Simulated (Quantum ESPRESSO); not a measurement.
Two runs for the As K edge of atom 1 in As (Pm-3m). Run A: Quantum ESPRESSO XSpectra, LDA, excited-electron core hole (neutral cell), 8-atom cell with 5.4 Å between holes, 5×5×5 k points, dipole transitions, Lorentzian half width 0.4 eV. Run B differs in one choice.

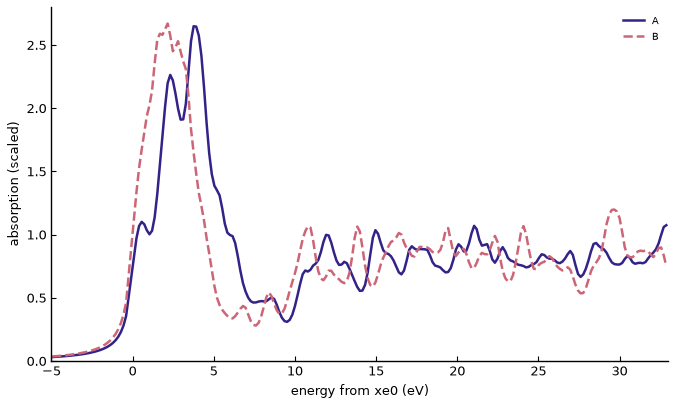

Energy from the energy zero of the input (xe0, at the border of filled and empty states); intensity scaled to a mean of 1 over the first 20 eV.

This is not the structure that As takes at ambient pressure and room temperature (space group No. 166); it is a model or a phase of other conditions.

Question: What was changed?
a) the broadening
b) the plane-wave cutoff
c) the size of the supercell
d) the volume of the cell

(c): run B changes the supercell atoms from 8 to 1, and the k mesh follows the cell. The scaled spectrum changes by 38 % r.m.s. A shift of -1.0 eV leaves 21 %. Another feature, at 2.2 eV (2.67), becomes the highest below 24 eV; the one at 3.8 eV (2.65) is now at 2.8 eV (2.53). Other settings could leave a like mark; this is the one that was changed.

Wall times in the study that this comes from, which may hold more runs than are used here (LDA, As, cutoff 40 Ry), all on 4 MPI ranks of Intel Xeon Platinum 8259CL at 2.50GHz (Skylake/Cascade Lake), shared host:

| program | run | atoms | k-mesh | core hole | wall time |
| --- | --- | --- | --- | --- | --- |
| Quantum ESPRESSO's pw.x | SCF | 1 | 10×10×10 | – | 2 s |
| Quantum ESPRESSO's pw.x | SCF | 8 | 5×5×5 | XCH | 8 s |
| Quantum ESPRESSO's xspectra.x | absorption spectrum | 8 | 5×5×5 | XCH | 48 s |
| Quantum ESPRESSO's pw.x | SCF (altered settings) | 1 | 9×9×9 | XCH | 1.8 s |
| Quantum ESPRESSO's xspectra.x | absorption spectrum (altered settings) | 1 | 9×9×9 | XCH | 13 s |

Each time is that of one step. Some steps read the files of earlier runs, which need not all be listed here.

[Hosts, paths, dates, database ids (printed as entryN), source tags and the programs' standing remarks are cut or masked in the printed files.]

[Lists of maxima count a maximum above −3 eV only where it reaches 4 % of the highest in the window and stands out from its surroundings by 2 % of it (1.5 % where it reaches 55 %); shoulders and weaker maxima are passed over, and of the rest the first, up to two pre-edge ones and the few strongest are named.]

[This study's Quantum ESPRESSO runs used version 7.5.]
